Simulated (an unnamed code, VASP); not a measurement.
# MgAu: VASP beside the unnamed code

One calculation is typed for both programs; each brings its own data sets and cutoff. How far apart do they land?

Calculated with the unnamed code; plane waves, with VASP 6.6.1 beside it; relaxation of cell and atoms at PBE.

The database entry behind the starting cell differs from later determinations by our own check (0.1 to 0.3 % short, probably kX units), so it need not match the best structure at ambient conditions.

**1. The structure**

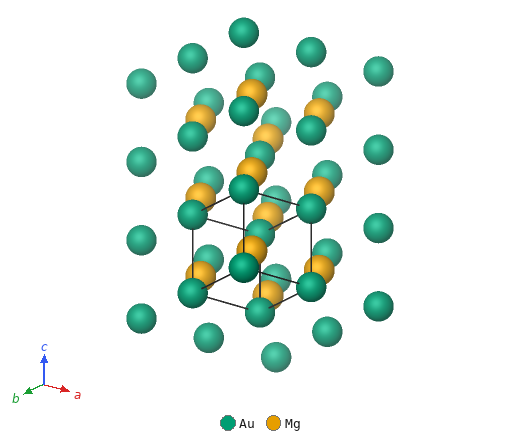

The cell as given, from a free direction (gold teal, magnesium orange). 2×2×3 cells are drawn. Some periodic images of atoms are drawn too.

**2. The unnamed code: relaxation of cell and atoms, PBE**

The unnamed code runs on its default PAW (the set named soft_2) files.

The relaxed volume is the usual yardstick between codes: its relative difference is about their pressure difference at one cell divided by the bulk modulus.

The input, input.yaml:

```yaml
crystal:
  lattice:
    - [3.2912694254, 0.0, 0.0]
    - [0.0, 3.2912694254, 0.0]
    - [0.0, 0.0, 3.2912694254]
  atoms:
    - { symbol: Au, position: [0.0, 0.0, 0.0] }
    - { symbol: Mg, position: [0.5, 0.5, 0.5] }
hamiltonian:
  xc: pbe
  pseudopotentials: { kind: paw }
kpoints:
  mp_grid: { grid: [14, 14, 14] }
scf:
  occupations: { method: methfessel_paxton, width: 0.15 }
relax:
  f_tol: 0.01
  max_steps: 60
  cell: { stress_tol: 0.05 }
output:
  forces: true
  stress: true
  write_density: true
  write_potential: true
  elf: true
  volumetric_format: npy
```

Run with:

```bash
> dft run input.yaml --threads 4 --pin off --max-ram 9216MiB --backend cpu --events-out ev --progress --plain --runs-dir out
```

Numbers of over 12 decimals in the logs are rounded to 6 here.

Log:

```text
Engine: dft, aarch64-unknown-linux-gnu
Pseudopotentials: kind: paw
Pseudopotential: Au, paw, valence charge 19, recommended cutoff 420 eV (normal), Au.paw
Pseudopotential: Mg, paw, valence charge 10, recommended cutoff 420 eV (normal), Mg.paw
Functional definition: PBE
  parameter kappa = 0.804
  parameter beta = 0.066725
  exchange = pbe_x(kappa = kappa, mu = beta*pi^2/3)
  correlation = pbe_c(beta = beta)
Crystal: 2 atoms, lattice volume = 35.653 Å³
Basis set: ecut = 420 eV, 739 PW (Γ), exchange–correlation on 48×48×48 points (8 copies of the dense FFT grid, shifted against one another)
Bands: 19, of which v1, the nominal top of the filled ones, is band 15 counted from 1 (14 counted from 0)
Symmetry: 48 space group operations
Space group: Pm-3m (ITA 221), of the structure as read, at distance tolerance 3.3e-5 Å
k-points: 120 of 2744
Non-local potential: Au, projectors of the file, l = 0: 3, l = 1: 2, l = 2: 2, l = 3: 1
Non-local potential: Mg, projectors of the file, l = 0: 3, l = 1: 2, l = 2: 1
PAW form: soft (Blöchl's): semilocal exchange-correlation on the pseudo side does not see the compensation charge
PAW one-centre angular grid: Au, 590 points (default); XC on 64 Gauss nodes
PAW one-centre angular grid: Mg, 110 points (default); XC on 64 Gauss nodes
Initial density: superposition of atomic densities (neutral atoms: chi_scale 0, normalization atom), corrected by the library's trained network
Initial wavefunctions: pseudopotential atomic-orbital guess
Functional: x = pbe(κ = 0.804, μ = 0.219515), c = pbe(β = 0.066725)
SCF iter   1: F=—  HF=-15074.349083 eV  |F-HF|=—  |Δ(HF+E_count)|=         —  Δρ=1.17e-3  dr2=6.58e-4  ethr=1.77e-3  ⟨swp⟩=4.9  Hψ=9451  notcnv=0
preconditioner: auto → none  [metal: Δε(μ)=0.012 eV  Ē_g=10.704 eV  σ=0.150 eV  W_gap=0.07  n_scr=6 (ndim 8)  ℏωp=22.4 eV  f_vac=0.000  D(μ)=0.68/eV (n_scr^D=0)  sad-step TF]
SCF iter   2: F=—  HF=-15074.350109 eV  |F-HF|=—  |Δ(HF+E_count)|=   1.03e-3  S|Δr|=    0.00e0  Δρ=7.46e-4  dr2=2.94e-4  ethr=2.27e-6  ⟨swp⟩=2.3  Hψ=4383  notcnv=0
SCF iter   3: F=—  HF=-15074.350062 eV  |F-HF|=—  |Δ(HF+E_count)|=   4.71e-5  S|Δr|=    0.00e0  Δρ=1.23e-4  dr2=7.86e-6  ethr=1.01e-6  ⟨swp⟩=2.0  Hψ=2619  notcnv=0
SCF iter   4: F=—  HF=-15074.350023 eV  |F-HF|=—  |Δ(HF+E_count)|=   3.92e-5  S|Δr|=    0.00e0  Δρ=5.40e-5  dr2=1.11e-6  ethr=2.71e-8  ⟨swp⟩=2.0  Hψ=3370  notcnv=0
SCF iter   5: F=—  HF=-15074.350023 eV  |F-HF|=—  |Δ(HF+E_count)|=   3.21e-8  S|Δr|=    0.00e0  Δρ=3.78e-5  dr2=5.40e-7  ethr=3.81e-9  ⟨swp⟩=2.1  Hψ=3704  notcnv=0
SCF iter   6: F=-15074.350023 eV  HF=-15074.350023 eV  |F-HF|=5.89e-8  |Δ(HF+E_count)|=   1.57e-7  S|Δr|=    0.00e0  Δρ=1.35e-5  dr2=6.58e-8  ethr=3.45e-10  ⟨swp⟩=6.3  Hψ=13196  notcnv=0
SCF 1 converged in 6 iterations: F = -15074.350023 eV  dr2 = 6.58e-8
  greatest PAW one-centre occupation: 1.000 electrons in one spin orbital (limit 2), on the Au atom at site 0 (counted from 0), in its partial waves of l = 0
relax step   1: F+E_penalty+E_count = -15074.35002250 eV  Δ(F+E_penalty+E_count) = +0.000e0 eV  max|allowed force component| = 9.861e-30 eV/Å  Δτ_max = 0.0000 Å  P = +1.101 GPa  Ω = 35.653 Å³  (6 SCF iters, dr2 threshold 1.00e-7 eV, accepted)
[...]
relax step   2: F+E_penalty+E_count = -15074.35059165 eV  Δ(F+E_penalty+E_count) = -5.692e-4 eV  max|allowed force component| = 7.396e-30 eV/Å  Δτ_max = 0.0000 Å  P = -0.771 GPa  Ω = 36.469 Å³  energy of the carried Pulay correction = -1.673e-4 eV  (5 SCF iters, dr2 threshold 2.00e-7 eV, accepted)
[...]
relax step   3: F+E_penalty+E_count = -15074.35150950 eV  Δ(F+E_penalty+E_count) = -9.179e-4 eV  max|allowed force component| = 2.840e-29 eV/Å  Δτ_max = 0.0000 Å  P = -0.019 GPa  Ω = 36.128 Å³  energy of the carried Pulay correction = -9.793e-5 eV  (5 SCF iters, dr2 threshold 2.00e-7 eV, accepted)
[...]
relax step   4: F+E_penalty+E_count = -15074.35161253 eV  Δ(F+E_penalty+E_count) = -1.030e-4 eV  max|allowed force component| = 1.052e-29 eV/Å  Δτ_max = 0.0000 Å  P = -0.021 GPa  Ω = 36.128 Å³  stress off target by 2.11e-2 GPa  SCF on the basis re-selected at this cell (its energy is not comparable with the rows above)  (5 SCF iters)
basis re-selected at this cell: Δ(F+E_penalty+E_count) = -1.030e-4 eV, ΔP = -0.002 GPa vs the last step (what re-selecting the basis moved, of the pressure what is left beyond the Pulay correction that the steps carried, after the strain that the cell walked since its last selection, with what the two solves' SCF thresholds leave and, on support functions, any second-order correction that the steps lacked; it is no m [...]
SCF converged after 5 iterations
Stability not checked: this state was not tested for a lower state beside it, because cold or Methfessel-Paxton smearing, or corrected tetrahedra, fill the levels in a way that the test cannot read (fill_not_monotonic; see scf.lower_state_search)
Free energy (F): -15074.351613 eV
Harris-Foulkes:  -15074.351613 eV  (|F-HF|=8.37e-11)
Internal energy: -15074.350553 eV  (E = F + TS)
E sigma→0 (E₀):  -15074.351348 eV
Entropy (-TS):   -0.001059 eV (-0.530 meV/atom)
Fermi energy:    13.621551 eV
--- Per-component energies (eV) ---
  E_band       = -626.955576
  E_kinetic    = 681.128509
  E_local      = -3535.419542  (includes V_loc(G=0)·N_el)
  E_nonlocal   = 167.085070
  E_hartree    = 1381.489110
  E_xc         = -258.105029
  E_vxc        = -314.070346  (∫ρ·V_xc dr)
  E_paw        = -9998.160781  (= ΣΔE_a)
  E_vpaw       = -388.658969  (= ΣTr[D̂ρ^β])
  E_aug_tail   = 0.001402  (compensation charges beyond the density's cutoff)
  E_ewald      = -3512.369293
  E_smearing   = -0.001059  (= −TS)
  E_closure    = 0.000000  (closes the sum)
  Σ components = -15074.351613   (vs F -15074.351613, Δ=0.00e0)
--- Forces (eV/Å), atoms counted from 1 ---
  atom   1  Au    -0.00000000     0.00000000    -0.00000000
  atom   2  Mg     0.00000000     0.00000000     0.00000000
  max |Σ_I F_I| component: 2.10e-29 eV/Å
--- Stress (GPa, compression-positive) ---
       -0.021093       0.000000       0.000000
        0.000000      -0.021093      -0.000000
        0.000000      -0.000000      -0.021093
  P = ⅓ Tr σ = -0.0211 GPa (-0.211 kbar)
--- Band table (eV; the first three rows and the last of 120) ---
  k-point 0: bands = [... 11 lower, 9.6706, 9.6706, 9.6706, 18.9127, 18.9127, 18.9127, 22.3328, 22.3328]
  k-point 1: bands = [... 11 lower, 9.6344, 9.6344, 9.6746, 18.1794, 19.0212, 19.0212, 22.2694, 22.6771]
  k-point 2: bands = [... 11 lower, 9.5357, 9.5357, 9.6859, 16.7832, 19.3346, 19.3346, 22.0923, 22.9398]
  k-point 119: bands = [... 11 lower, 10.3894, 10.3894, 15.6355, 15.6355, 15.6355, 15.9688, 18.2008, 19.4426]
--- Relaxed structure (3 steps of the walk, 3 accepted, 1 SCFs on fresh bases) ---
  F+E_penalty+E_count = -15074.35161253 eV   max|allowed force component| = 1.052e-29 eV/Å   (the final SCF, on the basis selected at the relaxed cell)
  cell:  # Å, volume = 36.1285 Å³
    - [3.305851, 0, 0]
    - [0, 3.305851, 0]
    - [0, 0, 3.305851]
  atoms:
    - { symbol: Au, position: [0, 0, 0] }
    - { symbol: Mg, position: [0.500000, 0.500000, 0.500000] }
```

It took 4.8 s on 4 threads of Arm Neoverse V1, shared host; peak memory 0.39 GiB; 16 s of CPU time.

**3. VASP: relaxation of cell and atoms, PBE**

The same cell, functional, mesh and smearing now go to VASP, with its own data sets and cutoff.

Lines of VASP's logs that name or quote its potential files are left out.

The input, INCAR:

```
SYSTEM = MgAu
PREC = Accurate
ENCUT = 450
EDIFF = 1E-06
NELM = 100
ISMEAR = 1
SIGMA = 0.15
LREAL = .FALSE.
ALGO = Normal
GGA = PE
NBANDS = 12
LASPH = .TRUE.
LORBIT = 11
LWAVE = .FALSE.
LCHARG = .FALSE.
KPAR = 4
IBRION = 2
NSW = 50
ISIF = 3
EDIFFG = -0.006
```

The input, POSCAR:

```
MgAu
1.0
    3.2912694254      0.0000000000      0.0000000000
    0.0000000000      3.2912694254      0.0000000000
    0.0000000000      0.0000000000      3.2912694254
Au Mg
1 1
Direct
    0.0000000000      0.0000000000      0.0000000000
    0.5000000000      0.5000000000      0.5000000000
```

The input, KPOINTS:

```
Automatic mesh
0
Gamma
14 14 14
0 0 0
```

Potentials, in the order of the species: Au and Mg (PBE family, release 64).

Run with:

```bash
> mpirun -np 4 vasp_std
```

Log:

```text
[banner, memory and clock lines left out]
running    4 mpi-ranks, on    1 nodes
 distrk:  each k-point on    1 cores,    4 groups
 distr:  one band on    1 cores,    1 groups

 POSCAR found type information on POSCAR AuMg
 POSCAR found :  2 types and       2 ions
 LDA part: xc-table for (Slater+PW92), standard interpolation
 POSCAR, INCAR and KPOINTS ok, starting setup
 FFT: planning ... GRIDC
 FFT: planning ... GRID_SOFT
 FFT: planning ... GRID
 WAVECAR not read
 entering main loop
       N       E                     dE             d eps       ncg     rms          rms(c)
DAV:   1     0.420377827570E+02    0.42038E+02   -0.52959E+03  3160   0.794E+02
DAV:   2    -0.569541864271E+01   -0.47733E+02   -0.44163E+02  3220   0.162E+02
DAV:   3    -0.649335983890E+01   -0.79794E+00   -0.79552E+00  3476   0.199E+01
DAV:   4    -0.649624621981E+01   -0.28864E-02   -0.28862E-02  3120   0.145E+00
DAV:   5    -0.649627266127E+01   -0.26441E-04   -0.26442E-04  3484   0.146E-01    0.532E+00
DAV:   6    -0.599340134376E+01    0.50287E+00   -0.24071E+00  3056   0.132E+01    0.274E+00
DAV:   7    -0.597199705560E+01    0.21404E-01   -0.22188E-02  3116   0.146E+00    0.153E+00
DAV:   8    -0.595974454953E+01    0.12253E-01   -0.70748E-03  3192   0.651E-01    0.997E-02
DAV:   9    -0.595974041603E+01    0.41335E-05   -0.16825E-04  3296   0.104E-01    0.483E-02
DAV:  10    -0.595974334802E+01   -0.29320E-05   -0.81745E-06  3252   0.304E-02    0.383E-03
DAV:  11    -0.595974325670E+01    0.91320E-07   -0.67130E-08  1904   0.224E-03
   1 F= -.59597433E+01 E0= -.59593848E+01  d E =-.595974E+01
 curvature:   0.00 expect dE= 0.000E+00 dE for cont linesearch  0.000E+00
 trial: gam= 0.00000 g(F)=  0.000E+00 g(S)=  0.252E-02 ort = 0.000E+00 (trialstep = 0.100E+01)
 search vector abs. value=  0.252E-02
 bond charge predicted
       N       E                     dE             d eps       ncg     rms          rms(c)
DAV:   1    -0.599105844865E+01   -0.31315E-01   -0.47025E-01  2972   0.663E+00    0.116E+00
DAV:   2    -0.596091646778E+01    0.30142E-01   -0.12821E-01  2972   0.317E+00    0.370E-01
DAV:   3    -0.596066393538E+01    0.25253E-03   -0.79290E-04  3008   0.246E-01    0.232E-01
DAV:   4    -0.596053172493E+01    0.13221E-03   -0.31308E-04  3068   0.824E-02    0.141E-02
DAV:   5    -0.596053220048E+01   -0.47554E-06   -0.93024E-06  3248   0.241E-02
   2 F= -.59605322E+01 E0= -.59601763E+01  d E =-.788944E-03
 trial-energy change:   -0.000789  1 .order   -0.000902   -0.002524    0.000721
 step:   0.7375(harm=  0.7779)  dis= 0.00000  next Energy=    -5.960629 (dE=-0.886E-03)
 bond charge predicted
       N       E                     dE             d eps       ncg     rms          rms(c)
DAV:   1    -0.596276402268E+01   -0.22323E-02   -0.32475E-02  2988   0.174E+00    0.297E-01
DAV:   2    -0.596067303135E+01    0.20910E-02   -0.92804E-03  2980   0.847E-01    0.899E-02
DAV:   3    -0.596065817751E+01    0.14854E-04   -0.54199E-05  2996   0.663E-02    0.542E-02
DAV:   4    -0.596065347241E+01    0.47051E-05   -0.21640E-05  3076   0.216E-02    0.368E-03
DAV:   5    -0.596065362203E+01   -0.14962E-06   -0.55103E-07  1960   0.586E-03
   3 F= -.59606536E+01 E0= -.59602970E+01  d E =-.910365E-03
 curvature:  -0.38 expect dE=-0.460E-06 dE for cont linesearch -0.460E-06
 trial: gam= 0.00000 g(F)=  0.161E-64 g(S)=  0.122E-05 ort =-0.556E-04 (trialstep = 0.947E+00)
 search vector abs. value=  0.122E-05
 reached required accuracy - stopping structural energy minimisation
```

Parts of OUTCAR (step 3):

```text
ion  position               nearest neighbor table
   1  0.000  0.000  0.000-   2 2.85   2 2.85   2 2.85   2 2.85   2 2.85   2 2.85   2 2.85   2 2.85

  LATTYP: Found a simple cubic cell.
 ALAT       =     3.2912694254

 Subroutine GETGRP returns: Found 48 space group operations
 (whereof 48 operations were pure point group operations)

The static configuration has the point symmetry O_h .

 Found    120 irreducible k-points:

   k-points           NKPTS =    120   k-points in BZ     NKDIM =    120   number of bands    NBANDS=     12

   dimension x,y,z NGX =    24 NGY =   24 NGZ =   24
   dimension x,y,z NGXF=    48 NGYF=   48 NGZF=   48

   ENCUT  =  450.0 eV  33.07 Ry    5.75 a.u.   5.69  5.69  5.69*2*pi/ulx,y,z

   NELECT =      13.0000    total number of electrons

 k-points in reciprocal lattice and weights: Automatic mesh
   0.00000000  0.00000000  0.00000000       0.000
   0.07142857  0.00000000  0.00000000       0.002
   0.14285714  0.00000000  0.00000000       0.002
   0.21428571  0.00000000  0.00000000       0.002
   0.28571429  0.00000000  0.00000000       0.002
   0.35714286  0.00000000  0.00000000       0.002
   0.42857143  0.00000000  0.00000000       0.002
   0.50000000  0.00000000  0.00000000       0.001
   0.07142857  0.07142857  0.00000000       0.004
[...]
0.50000000  0.50000000  0.42857143       0.002
   0.50000000  0.50000000  0.50000000       0.000

 average (electrostatic) potential at core
       1 -67.6723       2 -35.2523

 E-fermi :   6.4771

 k-point     1 :       0.0000    0.0000    0.0000
  band No.  band energies     occupation
    ...
      2       0.8747      2.00000
      3       0.8747      2.00000
      4       2.5101      2.00000
      5       2.5101      2.00000
      6       2.5101      2.00000
      7      11.7810      0.00000
      8      11.7810      0.00000
      9      11.7810      0.00000
     10      15.2140      0.00000
     11      15.2140      0.00000
    ...

 k-point     2 :       0.0714    0.0000    0.0000
  band No.  band energies     occupation
    ...
      2       0.8872      2.00000
      3       0.9112      2.00000
      4       2.4739      2.00000
      5       2.4739      2.00000
      6       2.5141      2.00000
      7      11.0467      0.00000
      8      11.8896      0.00000
      9      11.8896      0.00000
     10      15.1500      0.00000
     11      15.5603      0.00000
    ...

 k-point     3 :       0.1429    0.0000    0.0000
  band No.  band energies     occupation
    ...
      2       0.9226      2.00000
      3       1.0182      2.00000
      4       2.3749      2.00000
      5       2.3749      2.00000
      6       2.5254      2.00000
      7       9.6475      0.00000
      8      12.2034      0.00000
      9      12.2034      0.00000
     10      14.9711      0.00000
     11      15.8250      0.00000
    ...

  Total       -0.0041103     -0.0041103     -0.0041103     -0.0000000      0.0000000     -0.0000000
  in kB       -0.1828821     -0.1828821     -0.1828821     -0.0000000      0.0000000     -0.0000000
  external PRESSURE =      -0.1828821 kB  Pullay stress =       0.0000000 kB

  energy-cutoff  :      450.00
  volume of cell :       36.01
      direct lattice vectors                 reciprocal lattice vectors
     3.302204847 -0.000000000 -0.000000000     0.302827973 -0.000000000  0.000000000
     0.000000000  3.302204847  0.000000000     0.000000000  0.302827973 -0.000000000
    -0.000000000  0.000000000  3.302204847     0.000000000 -0.000000000  0.302827973

 POSITION                                       TOTAL-FORCE (eV/Angst)
 -----------------------------------------------------------------------------------
      0.00000      0.00000      0.00000        -0.000000      0.000000      0.000000
      1.65110      1.65110      1.65110         0.000000     -0.000000     -0.000000
 -----------------------------------------------------------------------------------
    total drift:                               -0.000000      0.000000      0.000000

  FREE ENERGIE OF THE ION-ELECTRON SYSTEM (eV)
  ---------------------------------------------------
  free  energy   TOTEN  =        -5.9606536220 eV

  energy  without entropy=       -5.9595839042  energy(sigma->0) =       -5.96029705

 reached required accuracy - stopping structural energy minimisation

 total charge
# of ion       s       p       d       tot
------------------------------------------
    1        0.693   0.326   8.688   9.708
    2        0.175   0.143   0.029   0.348
--------------------------------------------------
tot          0.869   0.469   8.717  10.055

[... 3 further parts left out ...]
```

CONTCAR:

```
MgAu
   1.00000000000000
     3.3022048472783321   -0.0000000000000000   -0.0000000000000000
     0.0000000000000000    3.3022048472783321    0.0000000000000000
    -0.0000000000000000    0.0000000000000000    3.3022048472783321
  Au              Mg
     1     1
Direct
     0.0000000000000000    0.0000000000000000    0.0000000000000000
     0.5000000000000000    0.5000000000000000    0.5000000000000000
```

**4. Differences**

Known differences besides the PAW data sets themselves: both relaxations stop at a tolerance, which leaves soft axes loose, and VASP keeps its plane-wave basis; the data sets hold 29 valence electrons in the unnamed code (default PAW (the set named soft_2) files) and 13 in VASP; the cutoff is 420 eV in the unnamed code and 450 eV in VASP; the unnamed code adds a Pulay correction to the stress that steers its cell, VASP none. Total energies have different zeros and are not compared.

The two programs side by side:

```
                                         quantity  unnamed  VASP  difference
                                      volume (Å³)   36.13  36.01     +0.33 %
edge a after relaxation, in the typed setting (Å)   3.306  3.302     +0.11 %
```

The walks stopped with -0.02 GPa left in the unnamed code and -0.02 GPa in VASP; each walk ends within a tolerance, so the volume difference is uncertain by about these residues over the bulk modulus, most in soft cells.

**5. Outcome**

```json
{
  "difference in volume (relaxation of cell and atoms, PBE)": "0.33 %"
}
```

In words: The difference in volume is 0.33 % (relaxation of cell and atoms, PBE), within the 1.2 % picked in this series as the mark of a large difference, as far as the stopping tolerances let one tell. How closely two codes agree says nothing of how well the functional describes the real material.

[Lines on the potential files, build, host, timing and source positions are cut from VASP's logs without a mark.]

[Logs are printed without paths, hosts, clocks, repeated set-up lines and the standing remarks that a program may print on its own settings, such as how far it seeks lower states.]

[Hosts, paths, dates, database ids (printed as entryN), source tags and the programs' standing remarks are cut or masked in the printed files.]
